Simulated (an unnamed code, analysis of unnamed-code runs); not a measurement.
# V_B in BN (P6_3/mmc), charge −1, part 2 of 2

Aim: the structure, spin and electronic states of V_B in BN (P6_3/mmc) with charge −1. The model is a cell of 216 host atoms with 1 B taken out.

unnamed code; plane-wave PAW DFT, PBEsol; relaxation and single points of a defect supercell at fixed charge in a uniform background.

So far: The structure; Geometry, PBEsol.

## (3) Single point

Level of this step: plane-wave PAW DFT, PBEsol; single point of a charged defect supercell on the structure relaxed with PBEsol (unnamed code).

This run also reports how far each state near the gap is spread, and the spin density at the nuclei.

Input file qm1_M2.point/input.yaml:

```yaml
crystal:
  checkpoint: "../qm1_M2.relax_smeared.run"
  host: checkpoint
total_charge: -1
basis:
  ecutwfc: 420
  xc_grid: 2
hamiltonian:
  xc: pbesol
kpoints:
  mp_grid: { grid: [1, 1, 1] }
magnetization:
  spin_polarized: true
  initial_magnetization: 2
  spin_locking: { lock_magnetization: hard }
scf:
  occupations: { method: fermi_dirac, width: 0.01 }
  max_iter: 60
output:
  forces: true
  eigenvalues: true
  charged_corrections:
    epsilon: [4.79, 4.79, 2.73]
    static_epsilon: [6.56, 6.56, 3.17]
    defect_position: [0.555556, 0.555556, 0.375]
  eigenstates: { localisation: true }
  populations: true
  efg: {}
  band_densities: [{ bands: [v1, v1] }, { bands: [c1, c1] }]
  write_density: true
  write_potential: true
  volumetric_format: npy
  elf: true
checkpoint:
  read: "../qm1_M2.relax_smeared.run"
  write: "../qm1_M2.point.run"
  compress: false
  write_wavefunctions: false
  write_every: 100000
```

Started as:

```bash
> dft run input.yaml --threads 4 --pin off --max-ram 18841MiB --backend cpu --events-out ev --progress --plain --runs-dir out
```

Numbers of over 12 decimals in the logs are rounded to 6 here.

Output:

```text
[...]
crystal.checkpoint: the structure is that of <dir>, a `relax` run, at its step 6: its result, under pbesol at a charge of -1 e; 215 atoms read, 0 with a starting moment; crystal.structure_sha256 for this input is
[...]
Crystal: 215 atoms, lattice volume = 1953.136 Å³
Basis set: ecut = 420 eV, 38193 PW (Γ), exchange–correlation on 180×180×180 points (8 copies of the dense FFT grid, shifted against one another)
Bands: 647, of which v1, the nominal top of the filled ones, is band 431 counted from 1 (430 counted from 0)
Symmetry: 1 space group operations
[...]
k-points: 1
[...]
Stability of the state it starts from, as read at its close in the collinear treatment: not read negative (Ritz values of 1 − χ₀K, real part plus size of imaginary part, from 1.0 to 1.2, by its mixing steps under no symmetry); [...]
Starting moments: Σ|m| = 2 μB on 215 of 215 sites; this step starts from the density that it was given
[...]
SCF iter   1: F=—  HF=-57479.166571 eV  |F-HF|=—  |Δ(HF+E_count)|=         —  Δρ=5.44e-7 (↑5.26e-7 ↓5.44e-7)  dr2=2.16e-8  dr2_m=2.60e-10  M=2.000 μB ∫|m|=2.224 μB  β_m=0.30  ethr=7.92e-12  ⟨swp⟩=4.5  Hψ=3048  notcnv=0
[...]
SCF iter   2: F=-57479.166571 eV  HF=-57479.166571 eV  |F-HF|=1.22e-8  |Δ(HF+E_count)|=   8.38e-9  Δρ=4.20e-7 (↑4.07e-7 ↓4.20e-7)  dr2=1.31e-8  dr2_m=1.60e-10  M=2.000 μB ∫|m|=2.224 μB  ethr=2.50e-12  ⟨swp⟩=6.0  Hψ=4548  notcnv=0
SCF 1 converged in 2 iterations: F = -57479.166571 eV  dr2 = 1.31e-8
[...]
SCF converged after 2 iterations
[...]
Magnetization: 2.0000 μB (432.0000 up, 430.0000 down)
Absolute magnetization: 2.2271 μB (∫|ρ↑−ρ↓|, with the PAW one-centre terms)
[...]
Per-site moments (μB) at R_I (Å): [(-3.983796525230287e-6, 0.596089), (-9.298304808408068e-6, 0.595919), (-3.984790014691087e-6, 0.596091), [... 212 left out ...]
Free energy (F): -57479.166571 eV
[...]
Internal energy: -57479.166571 eV  (E = F + TS)
E sigma→0 (E₀):  -57479.166571 eV
Fermi energy:    6.049220 (↑ 7.039252, ↓ 5.983742) eV
[...]
--- Forces (eV/Å), atoms counted from 1 ---
  atom   1  B     -0.00039620    -0.00079773    -0.00047560
  atom   2  B     -0.00036481    -0.00028737     0.00025980
  [... 97 atoms left out ...]
  atom 100  B      0.00181540     0.00207894     0.00483533
  atom 101  B     -0.00184044     0.00238774    -0.00200557
  [... 3 atoms left out ...]
  atom 105  N     -0.00354053    -0.00202221    -0.00154555
  atom 106  N     -0.00003143    -0.00402997    -0.00204636
  [... 17 atoms left out ...]
  atom 124  B      0.00275518     0.00572109     0.00232468
  [... 6 atoms left out ...]
  atom 131  N      0.00206216    -0.00188269    -0.00260576
  [... 39 atoms left out ...]
  atom 171  B     -0.00303104     0.00364752    -0.00102362
  [... 5 atoms left out ...]
  atom 177  N      0.00109724    -0.00109806    -0.00060724
  [... 17 atoms left out ...]
  atom 195  B     -0.00285423    -0.00407211     0.00100472
  atom 196  B      0.00070617    -0.00234125    -0.00268645
  [... 19 atoms left out ...]
  max |Σ_I F_I| component: 6.31e-5 eV/Å
--- PAW observables at the nuclei: V_zz in 10²¹ V/m², potentials from the cell's mean, atoms counted from 1 ---
  [... 198 lines on atoms farther from the defect left out ...]
  atom 100  B  V_zz =    +2.621418   η = 0.3079   by run symmetry: allowed
            electrostatic potential = -322.849486 V   contact ρ = 482.129744 e/Å³   contact ρ_s (e/Å³): all electrons +0.017379, valence +0.014650
  atom 101  B  V_zz =    +2.621505   η = 0.3079   by run symmetry: allowed
[...]
atom 105  N  V_zz =    -0.347968   η = 0.6841   by run symmetry: allowed
[...]
atom 106  N  V_zz =    +3.306199   η = 0.0021   by run symmetry: allowed
[...]
atom 124  B  V_zz =    +2.621495   η = 0.3078   by run symmetry: allowed
[...]
atom 131  N  V_zz =    +3.312190   η = 0.0006   by run symmetry: allowed
[...]
atom 171  B  V_zz =    +2.621547   η = 0.3079   by run symmetry: allowed
[...]
atom 177  N  V_zz =    +3.308454   η = 0.0007   by run symmetry: allowed
[...]
atom 195  B  V_zz =    +2.621412   η = 0.3078   by run symmetry: allowed
[...]
atom 196  B  V_zz =    +2.621387   η = 0.3079   by run symmetry: allowed
[...]
F Makov-Payne    = n/a  (the rows are of the electrons' constant alone; dft place-levels tells what screens the charge)
[...]
--- Band table (eV) ---
[...]
--- Löwdin populations: 215 sites ---
  site symbol       q [e]    m [muB]
     0      B      2.6196    -0.0000
     1      B      2.6193    -0.0000
  [... 97 atoms left out ...]
    99      B      2.6621    -0.0217
   100      B      2.6621    -0.0217
  [... 3 atoms left out ...]
   104      N      5.3358     0.0185
   105      N      5.2694     0.6171
  [... 17 atoms left out ...]
   123      B      2.6621    -0.0218
  [... 6 atoms left out ...]
   130      N      5.2691     0.6177
  [... 39 atoms left out ...]
   170      B      2.6621    -0.0218
  [... 5 atoms left out ...]
   176      N      5.2693     0.6174
  [... 17 atoms left out ...]
   194      B      2.6621    -0.0218
   195      B      2.6621    -0.0218
  [... 19 atoms left out ...]
  spilling = 0.007062 (of n_electrons = 862.000000)
--- Band densities, each state counted as filled ---
  window                                       electrons  max residual (eV)  cut levels
  bands: [v1, v1]                    1.000000 + 1.000000             6.9e-6           2
  bands: [c1, c1]                    1.000000 + 1.000000             6.9e-6           2
```

Run time: 97 s. Hardware: 4 threads of Arm Neoverse V2, shared host; peak memory 5.6 GiB; 6.3 min of CPU time.

States next to the filling edge at the first k-point, on the run's own zero (eigenstates.tsv). The participation number counts the atoms that a state is spread over, of 215; bands count from 0.

```
spin  band  energy (eV)  occupation  participation  largest share on  share
down   424        4.522        1.00           28.5               N82   0.08
down   425        4.522        1.00           28.5              N201   0.08
down   426        4.549        1.00           48.5              N116   0.05
down   427        5.026        1.00           11.6              N131   0.14
down   428        5.166        1.00           11.9              N131   0.21
down   429        5.166        1.00           11.8              N106   0.24
down   430        6.801        0.00            3.7              N106   0.47
down   431        6.802        0.00            3.7              N177   0.42
down   432        8.785        0.00           82.1               B41   0.03
down   433        8.785        0.00           79.9               B17   0.04
down   434        8.786        0.00           83.0               B66   0.03
  up   426        4.526        1.00           45.1              N116   0.04
  up   427        4.819        1.00           12.8              N131   0.12
  up   428        4.986        1.00           15.7              N131   0.17
  up   429        4.986        1.00           15.7              N106   0.19
  up   430        5.297        1.00            4.2              N131   0.43
  up   431        5.297        1.00            4.2              N106   0.40
  up   432        8.785        0.00           79.7               B41   0.03
  up   433        8.786        0.00           76.0               B17   0.04
  up   434        8.787        0.00           79.5               B66   0.04
  up   435        8.830        0.00           62.6              B111   0.05
  up   436        8.831        0.00           61.7              B136   0.05
```

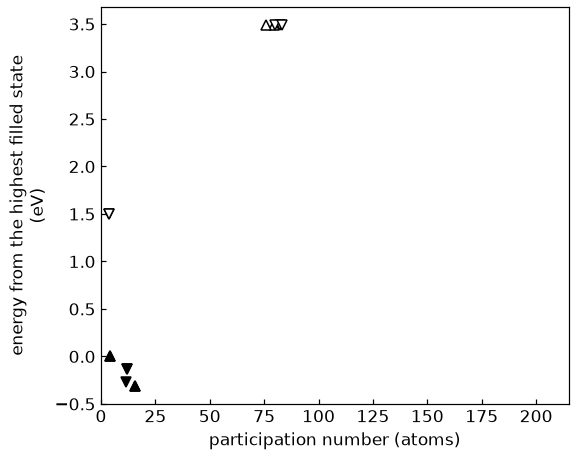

States next to the filling edge at the first k-point: energy against spread. Filled marks are occupied, open marks empty; triangles up and down are the spins.

Under PBEsol at the zone centre alone, the highest filled state is spin up, spread over 4 of 215 atoms, and the lowest empty one, 1.50 eV above it, is spin down, spread over 4 of 215 atoms.

Löwdin populations of the atoms near the centre, and their excess over far atoms of the same element, which can also hold differences between inequivalent host sites (the log counts sites from 0):

```
atom  distance from the centre (Å)  electrons  excess
N106                          1.51      5.269  -0.060
N131                          1.51      5.269  -0.060
N177                          1.51      5.269  -0.060
B100                          2.48      2.662   0.043
B124                          2.48      2.662   0.043
B101                          2.48      2.662   0.043
B195                          2.48      2.662   0.043
B196                          2.49      2.662   0.043
```

The largest moments in the atoms' spheres: N131 0.32, N177 0.32, N106 0.32, N201 0.02, N130 0.02, N203 0.02 μB.

Contact couplings A = (2/3) μ0 ge μB gN μN ρs / (2S h), for each element's most abundant magnetic isotope:

```
atom  isotope  distance from the centre (Å)  contact spin density (e/Å³)  A (MHz)
N106      14N                          1.51                         1.99     47.6
N177      14N                          1.51                         1.99     47.6
N131      14N                          1.51                         1.99     47.5
N201      14N                          3.83                        0.206      4.9
N130      14N                          3.83                        0.205      4.9
N203      14N                          3.83                        0.205      4.9
N178      14N                          3.83                        0.205      4.9
 N36      14N                          3.83                        0.205      4.9
 N82      14N                          3.83                        0.205      4.9
B123      11B                          5.00                       0.0255      2.7
```

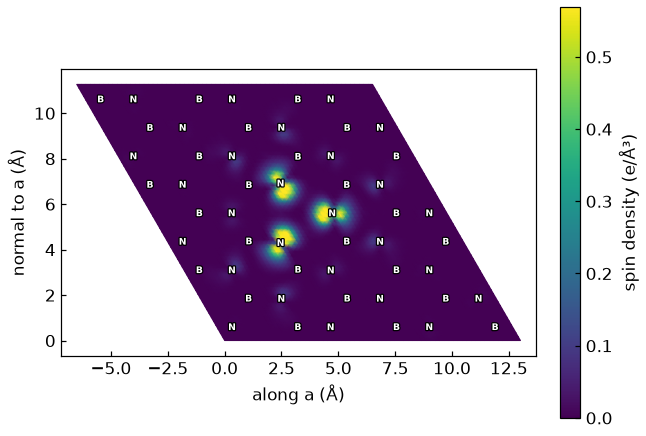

Spin density in the ab plane at fractional z = 0.375, through the centre, with atoms of B and N within 0.45 Å of it.

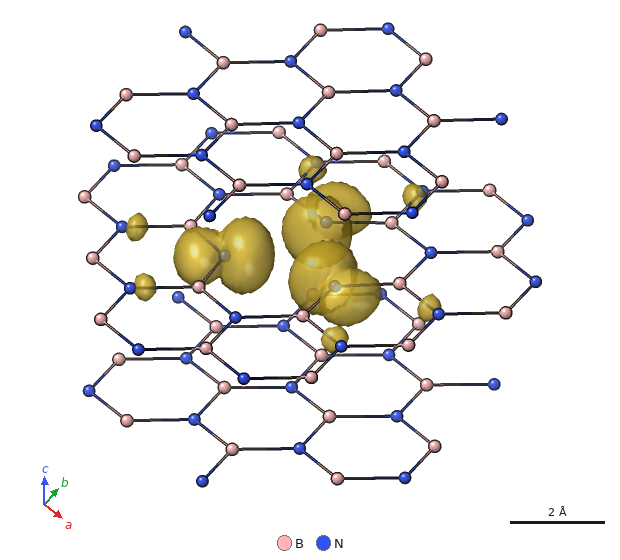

Surface of spin density = 0.05 e/Å³, which holds about 70 % of the integral of its size. Atoms within 5.5 Å of the centre are drawn.

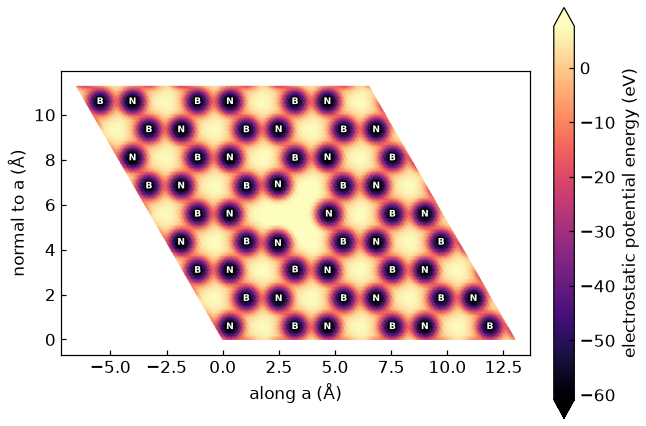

Electrostatic potential energy in the ab plane at fractional z = 0.375, through the centre, with atoms of B and N within 0.45 Å of it. With pseudopotentials it is smooth inside the atoms' cores, unlike the true potential.

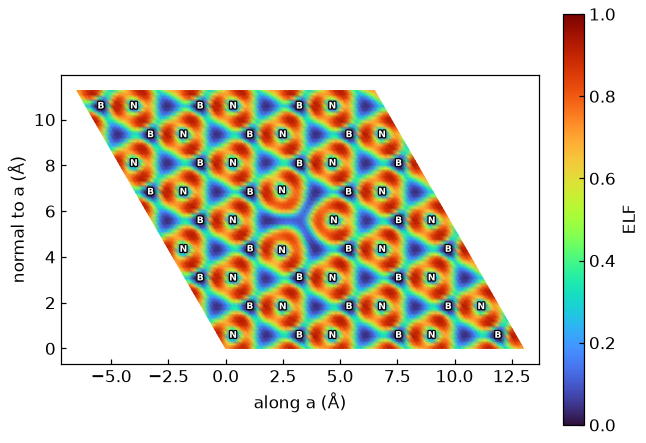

ELF in the ab plane at fractional z = 0.375, through the centre, with atoms of B and N within 0.45 Å of it. It is the smooth field of the valence electrons, not physical close to the nuclei.

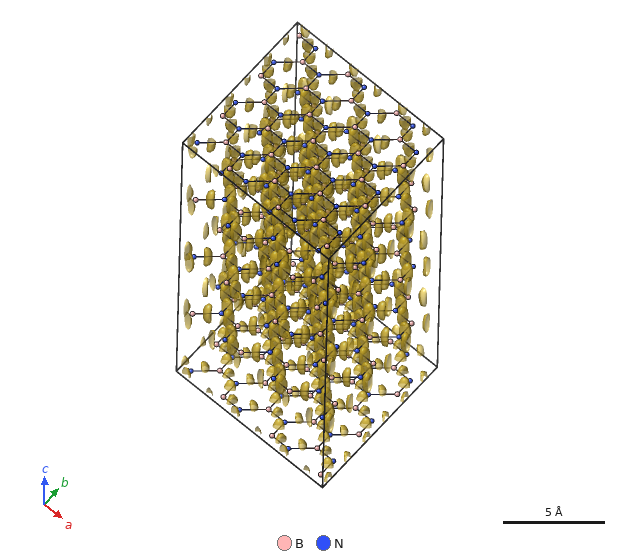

Surface of ELF = 0.85.

From the caveats of place-levels on the PBEsol run of this state at the zone centre alone, each cut to its opening words:

- charge −1 (2 μB): its only k-point is the zone centre, where a defect's energies can be off by tenths of an eV or more

## (4) Summary of results

```yaml
charge: −1
total_moment: 2.00 μB, locked in the input
energy_gained_in_the_first_finished_relaxation_of_this_state_as_set_up: 10.98 eV, from the randomly displaced start
largest_displacement_from_the_ideal_sites: 0.07 Å
atoms_nearest_to_the_centre: N 1.51, N 1.51, N 1.51, B 2.48, B 2.48, B 2.48, B 2.48, B 2.49, B 2.49 Å
highest_filled_state_at_the_first_k_point: spin up, spread over 4 of 215 atoms
lowest_empty_state_at_the_first_k_point: 1.50 eV above it, spin down, spread over 4 of 215 atoms
largest_contact_hyperfine_coupling: 48 MHz (14N, N106)
```

At charge −1 the cell relaxes by 10.98 eV from its start (a figure that depends in part on that start) in its first finished relaxation; after the last one (PBEsol) atoms stand up to 0.07 Å from the ideal sites; at the first k-point the highest filled state is spread over 4 of 215 atoms and the lowest empty one lies 1.50 eV above it. place-levels (PBEsol) holds charge −1 at 2 μB. The energy fell by 10.984 eV from the randomly displaced start; against the sites as typed, N106 ends farthest off, by 0.07 Å, once the mean shift is taken out. Against a neutral run at the same places, place-levels reads the difference in charge as narrow (1.70 Å where it is widest against the cell, wide from 1.95 Å); the carrier so read can be that of either run. What this leaves open: PBEsol makes the gap too small and tends to spread out bound carriers.

[Logs are printed without paths, hosts, clocks, repeated set-up lines and the standing remarks that a program may print on its own settings, such as how far it seeks lower states.]

[Hosts, paths, dates, database ids (printed as entryN), source tags and the programs' standing remarks are cut or masked in the printed files.]

[A defect's name tells the site on which it was built; relaxed atoms can leave that site.]

[For some hosts the program warned that the k-mesh of the response run may be too coarse for force constants and the static dielectric constant; such warnings are not shown here.]
